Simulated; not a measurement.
Geometry relaxation of InC$_{53}$ (part 1 of 4)

The run: geometry relaxation of InC$_{53}$ (defect cell, 54 atoms in the cell). Method and program: DFT, PBE, plane-wave PAW, default files, scalar-relativistic, spin-polarised.

The structure derives from an entry of the Crystallography Open Database. It belongs to a series of runs on one base structure; here: In on a C site, charge +0, ions relaxed.

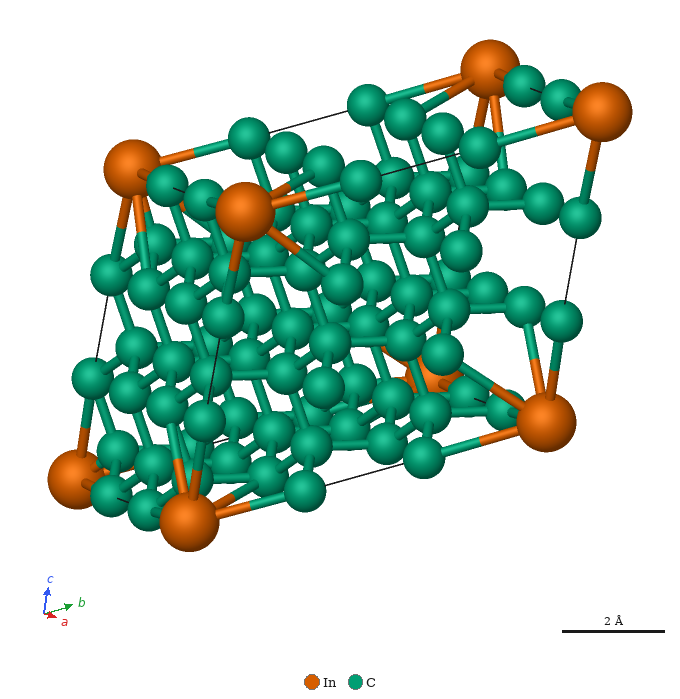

Fig. 1: The input geometry (ball-and-stick view of the cell of the calculation, seen slightly off an axis). An atom can appear more than once, as a periodic image.

Input file
```yaml
crystal:
  lattice:
    - [0.0, 5.35011, 5.35011]
    - [5.35011, 0.0, 5.35011]
    - [5.35011, 5.35011, 0.0]
  atoms:
    - { symbol: In, position: [0.0064748232, 0.0064748232, 0.0064748232], spin: 1.0 }
    - { symbol: C, position: [0.0, 0.0, 0.3333333333] }
    - { symbol: C, position: [0.0, 0.0, 0.6666666667] }
    - { symbol: C, position: [0.0, 0.3333333333, 0.0] }
    - { symbol: C, position: [0.0, 0.3333333333, 0.3333333333] }
    - { symbol: C, position: [0.0, 0.3333333333, 0.6666666667] }
    - { symbol: C, position: [0.0, 0.6666666667, 0.0] }
    - { symbol: C, position: [0.0, 0.6666666667, 0.3333333333] }
    - { symbol: C, position: [0.0, 0.6666666667, 0.6666666667] }
    - { symbol: C, position: [0.3333333333, 0.0, 0.0] }
    - { symbol: C, position: [0.3333333333, 0.0, 0.3333333333] }
    - { symbol: C, position: [0.3333333333, 0.0, 0.6666666667] }
    - { symbol: C, position: [0.3333333333, 0.3333333333, 0.0] }
    - { symbol: C, position: [0.3333333333, 0.3333333333, 0.3333333333] }
    - { symbol: C, position: [0.3333333333, 0.3333333333, 0.6666666667] }
    - { symbol: C, position: [0.3333333333, 0.6666666667, 0.0] }
    - { symbol: C, position: [0.3333333333, 0.6666666667, 0.3333333333] }
    - { symbol: C, position: [0.3333333333, 0.6666666667, 0.6666666667] }
    - { symbol: C, position: [0.6666666667, 0.0, 0.0] }
    - { symbol: C, position: [0.6666666667, 0.0, 0.3333333333] }
    - { symbol: C, position: [0.6666666667, 0.0, 0.6666666667] }
    - { symbol: C, position: [0.6666666667, 0.3333333333, 0.0] }
    - { symbol: C, position: [0.6666666667, 0.3333333333, 0.3333333333] }
    - { symbol: C, position: [0.6666666667, 0.3333333333, 0.6666666667] }
    - { symbol: C, position: [0.6666666667, 0.6666666667, 0.0] }
    - { symbol: C, position: [0.6666666667, 0.6666666667, 0.3333333333] }
    - { symbol: C, position: [0.6666666667, 0.6666666667, 0.6666666667] }
    - { symbol: C, position: [0.0833333333, 0.0833333333, 0.0833333333] }
    - { symbol: C, position: [0.0833333333, 0.0833333333, 0.4166666667] }
    - { symbol: C, position: [0.0833333333, 0.0833333333, 0.75] }
    - { symbol: C, position: [0.0833333333, 0.4166666667, 0.0833333333] }
    - { symbol: C, position: [0.0833333333, 0.4166666667, 0.4166666667] }
    - { symbol: C, position: [0.0833333333, 0.4166666667, 0.75] }
    - { symbol: C, position: [0.0833333333, 0.75, 0.0833333333] }
    - { symbol: C, position: [0.0833333333, 0.75, 0.4166666667] }
    - { symbol: C, position: [0.0833333333, 0.75, 0.75] }
    - { symbol: C, position: [0.4166666667, 0.0833333333, 0.0833333333] }
    - { symbol: C, position: [0.4166666667, 0.0833333333, 0.4166666667] }
    - { symbol: C, position: [0.4166666667, 0.0833333333, 0.75] }
    - { symbol: C, position: [0.4166666667, 0.4166666667, 0.0833333333] }
    - { symbol: C, position: [0.4166666667, 0.4166666667, 0.4166666667] }
    - { symbol: C, position: [0.4166666667, 0.4166666667, 0.75] }
    - { symbol: C, position: [0.4166666667, 0.75, 0.0833333333] }
    - { symbol: C, position: [0.4166666667, 0.75, 0.4166666667] }
    - { symbol: C, position: [0.4166666667, 0.75, 0.75] }
    - { symbol: C, position: [0.75, 0.0833333333, 0.0833333333] }
    - { symbol: C, position: [0.75, 0.0833333333, 0.4166666667] }
    - { symbol: C, position: [0.75, 0.0833333333, 0.75] }
    - { symbol: C, position: [0.75, 0.4166666667, 0.0833333333] }
    - { symbol: C, position: [0.75, 0.4166666667, 0.4166666667] }
    - { symbol: C, position: [0.75, 0.4166666667, 0.75] }
    - { symbol: C, position: [0.75, 0.75, 0.0833333333] }
    - { symbol: C, position: [0.75, 0.75, 0.4166666667] }
    - { symbol: C, position: [0.75, 0.75, 0.75] }
magnetization:
  spin_polarized: true
kpoints:
  mp_grid: { grid: [3, 3, 3] }
scf:
  occupations: { method: fermi_dirac, width: 0.01 }
hamiltonian:
  xc: pbe
  pseudopotentials: { kind: paw }
output:
  forces: true
  stress: true
  populations: true
  efg: { quadrupole_moments_barn: { In: 0.772 }, contact_densities: true }
relax:
  f_tol: 0.03
  max_steps: 40
```

Launched with:
```bash
dft run input.yaml --threads 4 --pin off --max-ram 8192MiB --backend cpu --events-out ev --progress --plain --runs-dir out
```

The program's output
```
Warning: output.stress: scf.convergence.dr2_threshold = 1e-7 eV (the SCF's general default) is looser than the 5.4e-9 eV advised for a printed stress (1e-10 eV for each atom of the cell: 54). What an SCF threshold leaves in a stress goes as its square root, and in the free energy as the threshold itself, and one threshold admits the most on a small cell: of the crystals measured, under no hybrid functional and no lock of the moments, on runs that ended without the residual-converged pass, on stresses that held no estimate of that error, the worst erred by over 100 MPa in a component at 1e-7 eV an atom and by under 5 at 1e-10. Every solve of this run answers to scf.convergence.dr2_threshold, and the tensor of one is reported: a single SCF on the reported geometry and on this run's grids (its basis.xc_grid and basis.ecutrho_ratio typed), with scf.convergence.dr2_threshold at 5.4e-9 eV or tighter, prints it and tightens no other solve. Else set scf.convergence.dr2_threshold to 5.4e-9 eV or tighter. The threshold is an SCF's pass mark: one that does not reach it within its budget of iterations ends unconverged, or closes short of it on a stop that the run arms, and scf.convergence.dr2_threshold's page says what that costs each kind of run
In: output.efg is read without spin–orbit coupling, which moves field gradients at and beside such atoms by some per cent and up to a factor of two; PAW files take it under magnetization.noncollinear and magnetization.spin_orbit
Engine: dft, aarch64-unknown-linux-gnu
Pseudopotentials: kind: paw
Pseudopotential: In, paw, valence charge 13, recommended cutoff 420 eV (normal), In.paw
Pseudopotential: C, paw, valence charge 4, recommended cutoff 420 eV (normal), C.paw
Functional definition: PBE
  parameter kappa = 0.804
  parameter beta = 0.06672455060314922
  exchange = pbe_x(kappa = kappa, mu = beta*pi^2/3)
  correlation = pbe_c(beta = beta)
Crystal: 54 atoms, lattice volume = 306.280 Å³
Basis set: ecut = 420 eV, 5961 PW (Γ), exchange–correlation on 108×108×108 points (8 copies of the dense FFT grid, shifted against one another)
Bands: 167, of which v1, the nominal top of the filled ones, is band 113 counted from 1 (112 counted from 0)
Symmetry: 6 space group operations
Space group: R3m (ITA 160), of the structure as read, at distance tolerance 6.7e-5 Å
Magnetic group: BNS 160.65 (UNI 1295), of the structure as read, at distance tolerance 6.7e-5 Å
k-points: 6 of 27 (time reversal used)
Non-local potential: In, projectors of the file, l = 0: 2, l = 1: 2, l = 2: 2, l = 3: 2
Non-local potential: C, projectors of the file, l = 0: 2, l = 1: 2, l = 2: 1
PAW form: soft (Blöchl's): semilocal exchange-correlation on the pseudo side does not see the compensation charge
PAW one-centre angular grid: In, 590 points (default); XC on 64 Gauss nodes
PAW one-centre angular grid: C, 110 points (default); XC on 64 Gauss nodes
Initial density: superposition of atomic densities (chi_scale 0.1, normalization cell, long waves kept (reshape's long-wave potential 0.18 eV rms))
Starting moments: Σ|m| = 1 μB on 1 of 54 sites
Initial wavefunctions: pseudopotential atomic-orbital guess
Functional: x = pbe(κ = 0.804, μ = 0.2195149727645171), c = pbe(β = 0.06672455060314922)
SCF iter   1: F=—  HF=-18873.645549 eV  |F-HF|=—  |Δ(HF+E_count)|=         —  Δρ=7.79e-2 (↑7.72e-2 ↓7.79e-2)  dr2=6.44e1  dr2_m=5.36e-1  M=0.367 μB ∫|m|=0.367 μB  β_m=0.30  ethr=3.10e-3  ⟨swp⟩=7.1  Hψ=9113  notcnv=0  defer=185
preconditioner: auto → Resta (q_TF=auto, 2.592 Å⁻¹)  ε∞=4.3  [insulator: Δε(μ)=0.034 eV  Ē_g=17.506 eV  σ=0.010 eV  W_gap=0.67  n_scr=88 (ndim 8)  ℏωp=31.8 eV  f_vac=0.000  D(μ)=8.78/eV (n_scr^D=58)  ε∞_Penn≈4.3]
spin=Collinear: Resta preconditioning applied to the charge; magnetization (m = ρ↑ − ρ↓) channel mixes plain (no charge-response kernel on spin).
SCF iter   2: F=—  HF=-18863.574998 eV  |F-HF|=—  |Δ(HF+E_count)|=    1.01e1  Δρ=5.39e-2 (↑5.39e-2 ↓5.36e-2)  dr2=2.82e1  dr2_m=2.57e-1  M=0.346 μB ∫|m|=0.346 μB  β_m=0.30  ethr=3.10e-3  ⟨swp⟩=3.2  Hψ=3824  notcnv=0  defer=564
preconditioner: auto → Kerker (q_TF=auto, 2.592 Å⁻¹)  [metal: Δε(μ)=0.020 eV  Ē_g=17.432 eV  σ=0.010 eV  W_gap=0.46  n_scr=88 (ndim 8)  ℏωp=31.8 eV  f_vac=0.000  D(μ)=11.29/eV (n_scr^D=88)]
spin=Collinear: Kerker preconditioning applied to the charge; magnetization (m = ρ↑ − ρ↓) channel mixes plain (no charge-response kernel on spin).
SCF iter   3: F=—  HF=-18855.687824 eV  |F-HF|=—  |Δ(HF+E_count)|=    7.89e0  Δρ=1.95e-2 (↑1.95e-2 ↓1.78e-2)  dr2=3.28e0  dr2_m=1.38e-1  M=0.204 μB ∫|m|=0.210 μB  β_m=0.30  ethr=3.10e-3  ⟨swp⟩=4.2  Hψ=3710  notcnv=0  defer=555
SCF iter   4: F=—  HF=-18854.971327 eV  |F-HF|=—  |Δ(HF+E_count)|=   7.16e-1  Δρ=7.06e-3 (↑7.06e-3 ↓6.96e-3)  dr2=4.33e-1  dr2_m=6.38e-2  M=0.315 μB ∫|m|=0.317 μB  β_m=0.30  ethr=1.46e-3  ⟨swp⟩=4.0  Hψ=3737  notcnv=0  defer=552
SCF iter   5: F=—  HF=-18854.983153 eV  |F-HF|=—  |Δ(HF+E_count)|=   1.18e-2  Δρ=4.75e-3 (↑4.38e-3 ↓4.75e-3)  dr2=1.00e-1  dr2_m=3.35e-2  M=0.287 μB ∫|m|=0.289 μB  β_m=0.30  ethr=1.92e-4  ⟨swp⟩=4.0  Hψ=2597  notcnv=0  defer=552
SCF iter   6: F=—  HF=-18855.025724 eV  |F-HF|=—  |Δ(HF+E_count)|=   4.26e-2  Δρ=3.09e-3 (↑3.04e-3 ↓3.09e-3)  dr2=2.04e-2  dr2_m=2.04e-2  M=0.184 μB ∫|m|=0.188 μB  β_m=0.30  ethr=4.44e-5  ⟨swp⟩=3.8  Hψ=3831  notcnv=0  defer=552
Mixer restart at iter 6: flushing history
spin-set hold released at iteration 6 (site moments contracting): the magnetisation degrees of freedom join the quasi-Newton model from the next iteration; the mixer history was flushed
SCF iter   7: F=—  HF=-18855.027693 eV  |F-HF|=—  |Δ(HF+E_count)|=   1.97e-3  Δρ=2.21e-3 (↑2.17e-3 ↓2.21e-3)  dr2=1.17e-2  dr2_m=1.05e-2  M=0.177 μB ∫|m|=0.181 μB  β_m=0.65  ethr=9.08e-6  ⟨swp⟩=2.4  Hψ=1753  notcnv=0  defer=552
SCF iter   8: F=—  HF=-18855.031175 eV  |F-HF|=—  |Δ(HF+E_count)|=   3.48e-3  Δρ=4.14e-4 (↑4.14e-4 ↓3.78e-4)  dr2=2.44e-3  dr2_m=2.21e-4  M=0.123 μB ∫|m|=0.128 μB  β_m=0.69  ethr=5.20e-6  ⟨swp⟩=3.2  Hψ=3013  notcnv=0  defer=552
SCF iter   9: F=—  HF=-18855.031077 eV  |F-HF|=—  |Δ(HF+E_count)|=   9.79e-5  Δρ=1.68e-4 (↑1.68e-4 ↓1.41e-4)  dr2=6.94e-4  dr2_m=3.37e-5  M=0.114 μB ∫|m|=0.119 μB  β_m=0.84  ethr=1.08e-6  ⟨swp⟩=2.8  Hψ=2711  notcnv=0  defer=552
SCF iter  10: F=—  HF=-18855.030968 eV  |F-HF|=—  |Δ(HF+E_count)|=   1.10e-4  Δρ=4.19e-5 (↑4.19e-5 ↓4.16e-5)  dr2=6.94e-5  dr2_m=8.95e-7  M=0.103 μB ∫|m|=0.106 μB  β_m=0.90  ethr=3.09e-7  ⟨swp⟩=2.3  Hψ=2365  notcnv=0  defer=552
SCF iter  11: F=—  HF=-18855.030953 eV  |F-HF|=—  |Δ(HF+E_count)|=   1.42e-5  Δρ=1.87e-5 (↑1.57e-5 ↓1.87e-5)  dr2=5.06e-6  dr2_m=3.23e-7  M=0.100 μB ∫|m|=0.104 μB  β_m=0.95  ethr=1.00e-8  ⟨swp⟩=4.9  Hψ=5756  notcnv=0
SCF iter  12: F=-18855.030954 eV  HF=-18855.030954 eV  |F-HF|=1.99e-7  |Δ(HF+E_count)|=   8.92e-7  Δρ=5.72e-6 (↑5.72e-6 ↓5.52e-6)  dr2=3.38e-7  dr2_m=3.87e-8  M=0.101 μB ∫|m|=0.104 μB  ethr=2.25e-9  ⟨swp⟩=3.0  Hψ=4019  notcnv=0
SCF 1 converged in 12 iterations: F = -18855.030954 eV  dr2 = 3.38e-7
  greatest PAW one-centre occupation: 1.001 electrons in one spin orbital (limit 2), on the In atom at site 0 (counted from 0), in its partial waves of l = 2
relax step   1: F+E_penalty+E_count = -18855.03095414 eV  Δ(F+E_penalty+E_count) = +0.000e0 eV  max|allowed force component| = 2.869e1 eV/Å  Δτ_max = 0.0000 Å  (12 SCF iters, dr2 threshold 2.25e-5 eV, accepted)
Initial density: handed on by an earlier stage of this run
Starting moments: Σ|m| = 1 μB on 1 of 54 sites; this step starts from the density that it was given
Initial wavefunctions: those handed on with the density
iter 1 solved again at ethr=4.26e-4 eV; its pass at ethr=3.10e-3 eV (dr2=9.59e-1 eV) is discarded
SCF iter   1: F=—  HF=-18870.886169 eV  |F-HF|=—  |Δ(HF+E_count)|=         —  Δρ=1.08e-2 (↑1.07e-2 ↓1.08e-2)  dr2=9.56e-1  dr2_m=1.72e-3  M=0.038 μB ∫|m|=0.046 μB  β_m=0.30  ethr=4.26e-4  ⟨swp⟩=1.3  Hψ=10447  notcnv=0  defer=414
preconditioner: auto → Resta (q_TF=auto, 2.592 Å⁻¹)  ε∞=4.4  [insulator: Δε(μ)=0.057 eV  Ē_g=17.265 eV  σ=0.010 eV  W_gap=0.81  n_scr=88 (ndim 8)  ℏωp=31.8 eV  f_vac=0.000  D(μ)=3.69/eV (n_scr^D=14)  ε∞_Penn≈4.4]
spin=Collinear: Resta preconditioning applied to the charge; magnetization (m = ρ↑ − ρ↓) channel mixes plain (no charge-response kernel on spin).
SCF iter   2: F=—  HF=-18870.704812 eV  |F-HF|=—  |Δ(HF+E_count)|=   1.81e-1  Δρ=7.33e-3 (↑7.33e-3 ↓7.33e-3)  dr2=4.17e-1  dr2_m=8.12e-4  M=0.097 μB ∫|m|=0.100 μB  β_m=0.59  ethr=4.25e-4  ⟨swp⟩=2.2  Hψ=1571  notcnv=0  defer=414
preconditioner: auto → Kerker (q_TF=auto, 2.592 Å⁻¹)  [metal: Δε(μ)=0.015 eV  Ē_g=17.263 eV  σ=0.010 eV  W_gap=0.36  n_scr=88 (ndim 8)  ℏωp=31.8 eV  f_vac=0.000  D(μ)=10.65/eV (n_scr^D=64)]
spin=Collinear: Kerker preconditioning applied to the charge; magnetization (m = ρ↑ − ρ↓) channel mixes plain (no charge-response kernel on spin).
SCF iter   3: F=—  HF=-18870.571573 eV  |F-HF|=—  |Δ(HF+E_count)|=   1.33e-1  Δρ=1.16e-3 (↑9.75e-4 ↓1.16e-3)  dr2=1.08e-2  dr2_m=9.69e-4  M=0.242 μB ∫|m|=0.243 μB  β_m=0.72  ethr=1.85e-4  ⟨swp⟩=3.0  Hψ=2909  notcnv=0  defer=501
SCF iter   4: F=—  HF=-18870.570887 eV  |F-HF|=—  |Δ(HF+E_count)|=   6.85e-4  Δρ=4.39e-4 (↑3.46e-4 ↓4.39e-4)  dr2=1.48e-3  dr2_m=1.90e-4  M=0.270 μB ∫|m|=0.274 μB  β_m=0.81  ethr=4.80e-6  ⟨swp⟩=2.9  Hψ=3108  notcnv=0  defer=556
SCF iter   5: F=—  HF=-18870.570976 eV  |F-HF|=—  |Δ(HF+E_count)|=   8.87e-5  Δρ=3.29e-4 (↑3.29e-4 ↓3.07e-4)  dr2=1.02e-3  dr2_m=2.04e-4  M=0.316 μB ∫|m|=0.322 μB  β_m=0.87  ethr=6.58e-7  ⟨swp⟩=2.2  Hψ=2579  notcnv=0  defer=556
SCF iter   6: F=—  HF=-18870.570965 eV  |F-HF|=—  |Δ(HF+E_count)|=   1.11e-5  Δρ=9.81e-5 (↑9.81e-5 ↓8.23e-5)  dr2=1.57e-4  dr2_m=8.58e-6  M=0.334 μB ∫|m|=0.342 μB  β_m=0.93  ethr=4.53e-7  ⟨swp⟩=2.2  Hψ=2731  notcnv=0  defer=556
iter 7 did not close the SCF: its close was put off for a magnetic moment that had not settled (scf_convergence_deferred on its scf_iter line)
SCF iter   7: F=-18870.570933 eV  HF=-18870.570939 eV  |F-HF|=6.20e-6  |Δ(HF+E_count)|=   2.61e-5  Δρ=3.31e-5 (↑3.27e-5 ↓3.31e-5)  dr2=1.08e-5  dr2_m=2.00e-6  M=0.332 μB ∫|m|=0.342 μB  β_m=0.97  ethr=4.44e-8  ⟨swp⟩=2.6  Hψ=5952  notcnv=0
iter 8 did not close the SCF: its close was put off for a magnetic moment that had not settled (scf_convergence_deferred on its scf_iter line)
SCF iter   8: F=-18870.570939 eV  HF=-18870.570941 eV  |F-HF|=1.76e-6  |Δ(HF+E_count)|=   1.73e-6  Δρ=2.36e-5 (↑2.06e-5 ↓2.36e-5)  dr2=3.17e-6  dr2_m=8.23e-7  M=0.328 μB ∫|m|=0.337 μB  β_m=0.98  ethr=4.81e-9  ⟨swp⟩=1.0  Hψ=4793  notcnv=0
SCF iter   9: F=-18870.570941 eV  HF=-18870.570941 eV  |F-HF|=1.99e-7  |Δ(HF+E_count)|=   1.44e-8  Δρ=4.29e-6 (↑4.29e-6 ↓4.15e-6)  dr2=2.74e-7  dr2_m=2.16e-8  M=0.327 μB ∫|m|=0.336 μB  ethr=1.41e-9  ⟨swp⟩=1.0  Hψ=4854  notcnv=0
SCF 2 converged in 9 iterations: F = -18870.570941 eV  dr2 = 2.74e-7
[... from here on the iterations of each SCF are left out, up to the last one ...]
relax step   2: F+E_penalty+E_count = -18870.57094053 eV  Δ(F+E_penalty+E_count) = -1.554e1 eV  max|allowed force component| = 9.279e0 eV/Å  Δτ_max = 0.1955 Å  (9 SCF iters, dr2 threshold 1.00e-4 eV, accepted)
[... from here on the SCF iterations and repeated set-up lines of each step are left out, up to the last step ...]
SCF 3 converged in 6 iterations: F = -18874.296963 eV  dr2 = 1.17e-6
relax step   3: F+E_penalty+E_count = -18874.29696349 eV  Δ(F+E_penalty+E_count) = -3.726e0 eV  max|allowed force component| = 1.948e0 eV/Å  Δτ_max = 0.1349 Å  (6 SCF iters, dr2 threshold 1.00e-4 eV, accepted)
SCF 4 converged in 6 iterations: F = -18874.505764 eV  dr2 = 1.17e-6
relax step   4: F+E_penalty+E_count = -18874.50576378 eV  Δ(F+E_penalty+E_count) = -2.088e-1 eV  max|allowed force component| = 1.535e-1 eV/Å  Δτ_max = 0.0546 Å  (6 SCF iters, dr2 threshold 1.00e-4 eV, accepted)
SCF 5 converged in 7 iterations: F = -18874.507894 eV  dr2 = 4.81e-9
relax step   5: F+E_penalty+E_count = -18874.50789352 eV  Δ(F+E_penalty+E_count) = -2.130e-3 eV  max|allowed force component| = 1.215e-1 eV/Å  Δτ_max = 0.0085 Å  (7 SCF iters, dr2 threshold 1.47e-6 eV, accepted)
SCF 6 converged in 6 iterations: F = -18874.510849 eV  dr2 = 3.37e-8
relax step   6: F+E_penalty+E_count = -18874.51084877 eV  Δ(F+E_penalty+E_count) = -2.955e-3 eV  max|allowed force component| = 1.274e-3 eV/Å  Δτ_max = 0.0042 Å  (6 SCF iters, dr2 threshold 9.22e-7 eV, accepted)
iter 1 solved again at ethr=1.50e-11 eV; its pass at ethr=3.10e-3 eV (dr2=3.37e-8 eV) is discarded
SCF iter   1: F=—  HF=-18874.510849 eV  |F-HF|=—  |Δ(HF+E_count)|=         —  Δρ=1.99e-6 (↑1.99e-6 ↓1.69e-6)  dr2=3.35e-8  dr2_m=7.35e-10  M=0.407 μB ∫|m|=0.422 μB  β_m=0.30  ethr=1.50e-11  ⟨swp⟩=1.3  Hψ=4732  notcnv=0  defer=556
preconditioner: auto → Resta (q_TF=auto, 2.592 Å⁻¹)  ε∞=4.4  [insulator: Δε(μ)=0.103 eV  Ē_g=17.206 eV  σ=0.010 eV  W_gap=0.69  n_scr=88 (ndim 8)  ℏωp=31.8 eV  f_vac=0.000  D(μ)=12.74/eV (n_scr^D=112)  ε∞_Penn≈4.4]
spin=Collinear: Resta preconditioning applied to the charge; magnetization (m = ρ↑ − ρ↓) channel mixes plain (no charge-response kernel on spin).
SCF iter   2: F=-18874.510849 eV  HF=-18874.510849 eV  |F-HF|=5.70e-9  |Δ(HF+E_count)|=   4.81e-9  Δρ=1.29e-6 (↑1.28e-6 ↓1.29e-6)  dr2=1.56e-8  dr2_m=1.43e-11  M=0.407 μB ∫|m|=0.422 μB  ethr=1.49e-11  ⟨swp⟩=2.8  Hψ=3450  notcnv=0
SCF 7 converged in 2 iterations: F = -18874.510849 eV  dr2 = 1.56e-8
relax step   7: F+E_penalty+E_count = -18874.51084878 eV  Δ(F+E_penalty+E_count) = -8.353e-9 eV  max|allowed force component| = 1.236e-3 eV/Å  Δτ_max = 0.0000 Å  (2 SCF iters, accepted)
```

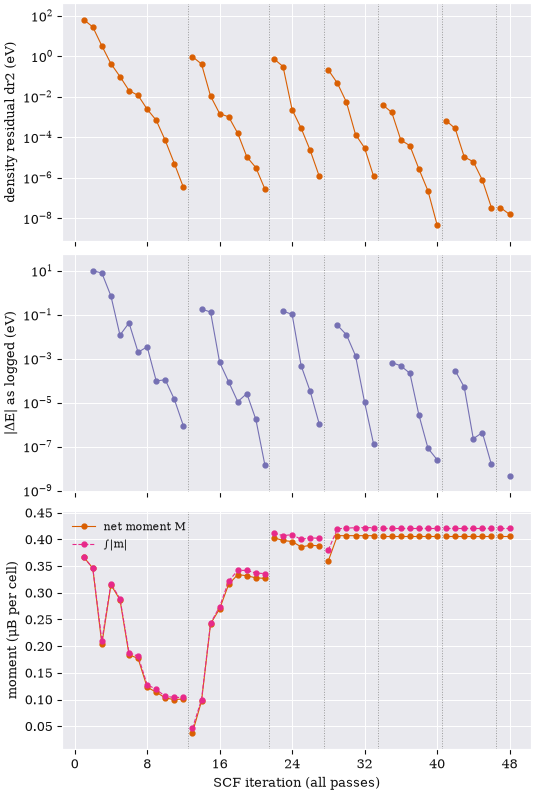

Fig. 2: Convergence of the self-consistent field: density residual dr2, size of the energy change and magnetic moment against the SCF iteration. The dotted lines part the SCF passes of the relaxation: geometry steps, rejected trials and re-solves on a re-selected basis. The 7 passes take 2 to 12 iterations each, 48 in all. The net moment starts and ends at 0.4 μB per cell.

Run time: the run behind this (54 atoms in its input) took 2.6 min on 4 threads of Arm Neoverse V1, with a peak memory of 1.8 GiB. The host was shared, so the time is rough. The program was a development build.
